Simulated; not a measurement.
**Single-point calculation, with input and output: HfN$_{3}$H$_{6}$Br (charge +1)**

HfN$_{3}$H$_{6}$Br, charge +1, multiplicity 2, computed with ROKS PBE-d4/def2-TZVP.

The geometry was changed on purpose from one at this level: PBE0-D4/def2-TZVP. Figures and captions count atoms from 1; the log counts them from 0 in places.

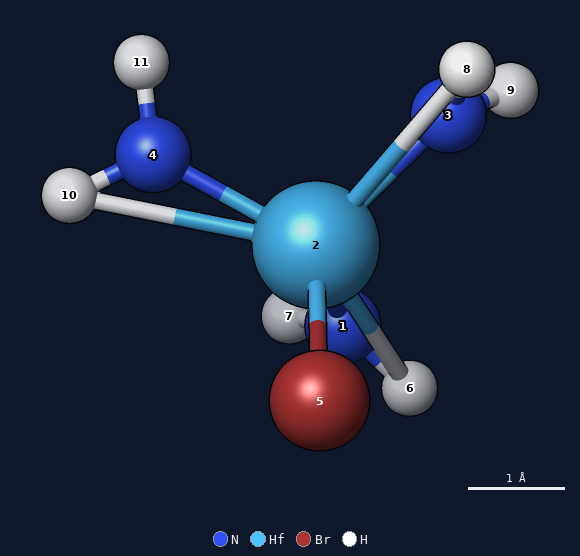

*The structure as given in the input (ball-and-stick view, seen at a tilt; atoms are numbered from 1 in the order of the input). Sticks mark near contacts.*

### Input file
```yaml
crystal:
  periodic: [false, false, false]
  atoms:
    - {symbol: N, position_ang: [-1.452178, 1.041741, 0.342820]}
    - {symbol: Hf, position_ang: [-0.035236, -0.010327, -0.471360]}
    - {symbol: N, position_ang: [1.647614, 0.763353, 0.117545]}
    - {symbol: N, position_ang: [-0.138502, -1.788501, 0.306328]}
    - {symbol: Br, position_ang: [-0.216297, -0.063492, -2.911511]}
    - {symbol: H, position_ang: [-1.729172, 1.922747, 0.043020]}
    - {symbol: H, position_ang: [-2.040084, 0.753868, 1.057581]}
    - {symbol: H, position_ang: [2.518772, 0.534219, -0.244881]}
    - {symbol: H, position_ang: [1.753447, 1.481811, 0.759409]}
    - {symbol: H, position_ang: [-0.799176, -2.458936, 0.067974]}
    - {symbol: H, position_ang: [0.490811, -2.176494, 0.933074]}
basis:
  gaussian: {orbitals: def2-TZVP, fitting: {mean_field: def2-universal-jkfit}, final_grid: {core_spheres: 20, valence_spheres: 16, degree: 47}}
total_charge: 1
magnetization: {spin_polarized: false, initial_magnetization: 1}
hamiltonian: {xc: {name: PBE}, dispersion: d4}
output: {forces: true}
```

Run on 4 threads of Intel Xeon @ 2.90GHz, 31 GiB of memory available, shared host.

Command:
```bash
dft run in.yaml --threads 4 --pin off --events-out ev --progress --plain --max-ram 11315MiB
```

### Log
```
Functional definition: PBE
  name "PBE"
  cite "Perdew, Burke & Ernzerhof, Phys. Rev. Lett. 77, 3865 (1996) doi:10.1103/PhysRevLett.77.3865"
  parent pbe
  parameter kappa = 0.804
  parameter beta = 0.06672455060314922
  exchange = pbe_x(kappa = kappa, mu = beta*pi^2/3)
  correlation = pbe_c(beta = beta)
832 factors; integrals over basis functions are off by at most 4.0e-1 eV
mean field evaluation 1: about -75853.8351 eV, gradient 1.6e2 eV
mean field evaluation 2: about -75853.8399 eV, gradient 1.6e2 eV
mean field evaluation 4: about -75888.1769 eV, gradient 6.9e1 eV
mean field evaluation 8: about -75900.8583 eV, gradient 2.8e1 eV
mean field evaluation 16: about -75902.8593 eV, gradient 1.4e1 eV
mean field evaluation 32: about -75903.6032 eV, gradient 5.8e-5 eV
mean field evaluation 64: about -75902.5794 eV, gradient 1.2e1 eV
mean field evaluation 96: about -75903.6033 eV, gradient 2.2e-6 eV
mean field evaluation 128: about -75903.5849 eV, gradient 1.0e-3 eV
mean field evaluation 160: about -75878.0635 eV, gradient 2.7e1 eV
mean field evaluation 192: about -75903.6009 eV, gradient 1.7e-1 eV
mean field -75903.60325974 eV, -2789.4059704852 hartree, gradient 2.2e-6 eV, S^2 0.750000; 16 other end points of the search recorded, 0 dependent functions left out
the calculation of the forces begins
reference -75903.60330093 eV, -2789.4059719989 hartree; 37, 36 occupied and 180, 181 virtual orbitals, 832 factors
Total energy: -75903.83980542 eV, -2789.4146633788 hartree
Atom 0 at    -1.452178     1.041741     0.342820 Å, force     0.014747    -0.010804    -0.112511 eV/Å
Atom 1 at    -0.035236    -0.010327    -0.471360 Å, force    -0.198741    -0.274338    -2.426738 eV/Å
Atom 2 at     1.647614     0.763353     0.117545 Å, force    -0.032162     0.034296    -0.147197 eV/Å
Atom 3 at    -0.138502    -1.788501     0.306328 Å, force    -0.031593     0.155599    -0.059431 eV/Å
Atom 4 at    -0.216297    -0.063492    -2.911511 Å, force    -0.057522     0.036132    -0.854289 eV/Å
Atom 5 at    -1.729172     1.922747     0.043020 Å, force    -0.830139     2.414244    -0.849477 eV/Å
Atom 6 at    -2.040084     0.753868     1.057581 Å, force    -1.515022    -0.653446     2.204858 eV/Å
Atom 7 at     2.518772     0.534219    -0.244881 Å, force     2.417077    -0.572421    -1.023690 eV/Å
Atom 8 at     1.753447     1.481811     0.759409 Å, force     0.385391     1.834600     2.016995 eV/Å
Atom 9 at    -0.799176    -2.458936     0.067974 Å, force    -1.728421    -1.910746    -0.718051 eV/Å
Atom 10 at     0.490811    -2.176494     0.933074 Å, force     1.576385    -1.053117     1.969531 eV/Å
Dipole moment:     0.085389     0.056499     1.162804 e Å
```

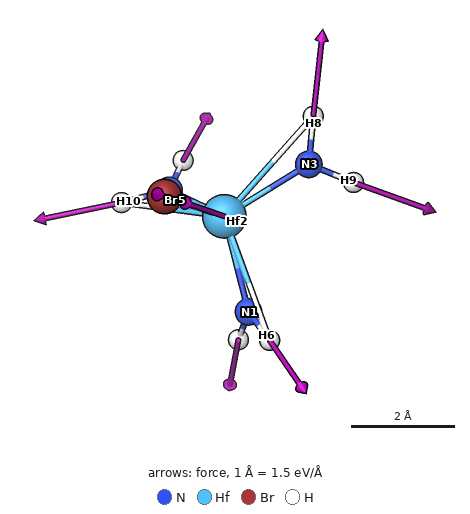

*Forces on the atoms as pink arrows (ball-and-stick view, seen at a tilt; atoms are numbered from 1 in the order of the input); the smallest are left out.*

The largest act on H7, H9 (2.75 eV/Å); H11 (2.73 eV/Å); H6, H8 (2.69 eV/Å); H10 (2.67 eV/Å), among others. The geometry is not a stationary point of this energy.

### Key numbers

- outcome: converged
- total energy: −75903.8398 eV
- mean-field energy: −75903.6033 eV
- dispersion energy: −0.2365 eV
- ⟨S²⟩: 0.750
- SCF solution under orbital rotations: stable
- largest force (length of the vector): 2.754 eV/Å
- wall time: 52 s (CPU time 3.3 min)
- peak memory: 0.62 GiB
